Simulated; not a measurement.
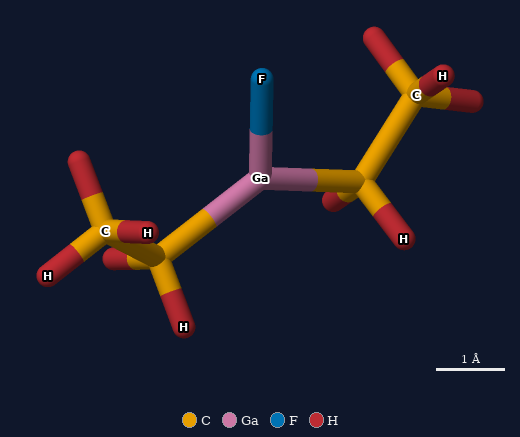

Figure 1. The structure as given in the input (stick view, seen at a tilt). Sticks mark near contacts. Bond lengths as drawn: C–C 1.52 Å, C–Ga 1.97 Å, C–H 1.09 to 1.10 Å and F–Ga 1.78 Å.

**C4H10FGa: single-point calculation**

System: C4H10FGa, SMILES C[CH2][Ga]([F])[CH2]C.
Method: RKS r2SCANh-D4/def2-TZVPP.

The geometry comes from this level: PBE0-D4/def2-TZVP.

### What the program printed
```
Functional definition: r2SCANh
  name "r2SCANh"
  cite "Bursch, Neugebauer, Ehlert & Grimme, J. Chem. Phys. 156, 134105 (2022) doi:10.1063/5.0086040"
  cite "Furness, Kaplan, Ning, Perdew & Sun, J. Phys. Chem. Lett. 11, 8208 (2020) doi:10.1021/acs.jpclett.0c02405"
  cite "Furness, Kaplan, Ning, Perdew & Sun, J. Phys. Chem. Lett. 11, 9248 (2020) doi:10.1021/acs.jpclett.0c03077"
  parent r2scan
  parameter a = 0.1
  parameter k0 = 0.174
  parameter k1 = 0.065
  parameter a1 = 4.9479
  exchange = (1 - a)*r2scan_x(k0 = k0, k1 = k1, a1 = a1) + a*exact_x
  correlation = r2scan_c
1857 factors; their error is unknown
mean field evaluation 1: about -59386.6555 eV, gradient 9.5e1 eV
mean field evaluation 2: about -59368.6082 eV, gradient 1.4e2 eV
mean field evaluation 4: about -59405.6911 eV, gradient 8.5e0 eV
mean field evaluation 8: about -59405.8619 eV, gradient 6.7e-1 eV
mean field evaluation 16: about -59405.8625 eV, gradient 4.4e-5 eV
mean field -59405.86249329 eV, -2183.1251798885 hartree, gradient 4.4e-5 eV, S^2 0.000000; 0 other end points of the search recorded, 0 dependent functions left out
reference -59405.86250719 eV, -2183.1251803993 hartree; 37, 37 occupied and 306, 306 virtual orbitals, 1857 factors
Total energy: -59405.94700724 eV, -2183.1282857190 hartree
```

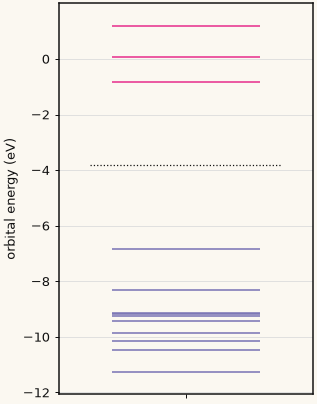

Figure 2. Orbital energies near the frontier; the dotted line parts filled from empty levels, and levels within 0.02 eV of each other stand side by side. Highest filled −6.83 eV, lowest empty −0.82 eV, 6.01 eV apart.

This output came from the following input.

### The input
```yaml
crystal:
  periodic: [false, false, false]
  atoms:
    - {symbol: C, position_ang: [-1.300378, 2.140426, -1.567080]}
    - {symbol: C, position_ang: [-1.538207, 1.036985, -0.542410]}
    - {symbol: Ga, position_ang: [0.071459, 0.019951, -0.050193]}
    - {symbol: F, position_ang: [1.466388, 0.419384, -1.078627]}
    - {symbol: C, position_ang: [0.506113, -1.332627, 1.309602]}
    - {symbol: C, position_ang: [1.876660, -1.979295, 1.142670]}
    - {symbol: H, position_ang: [-0.864041, 1.747353, -2.487264]}
    - {symbol: H, position_ang: [-2.232698, 2.648919, -1.830154]}
    - {symbol: H, position_ang: [-0.608057, 2.896828, -1.191250]}
    - {symbol: H, position_ang: [-1.976867, 1.438891, 0.377472]}
    - {symbol: H, position_ang: [-2.270834, 0.311165, -0.914984]}
    - {symbol: H, position_ang: [-0.290109, -2.085018, 1.303081]}
    - {symbol: H, position_ang: [0.425054, -0.839084, 2.285444]}
    - {symbol: H, position_ang: [2.675543, -1.235374, 1.148519]}
    - {symbol: H, position_ang: [2.080856, -2.695160, 1.944429]}
    - {symbol: H, position_ang: [1.956222, -2.515841, 0.194744]}
basis:
  gaussian: {orbitals: def2-TZVPP}
hamiltonian: {xc: {name: r2SCANh}, dispersion: d4}
output: {orbitals: {seedname: orbitals}}
```

Launched with:
```bash
dft run in.yaml --threads 4 --pin off --events-out ev --progress --plain --max-ram 11315MiB
```

### Results in brief

```csv
quantity,value
outcome,converged
total energy,−59405.9470 eV
mean-field energy,−59405.8625 eV
dispersion energy,−0.0845 eV
SCF solution under orbital rotations,stable
HOMO,−6.83 eV
LUMO,−0.82 eV
hardware,"4 threads of Arm Neoverse V2, 23 GiB of memory available, shared host"
wall time,12 s (CPU time 44 s)
peak memory,1.2 GiB
```
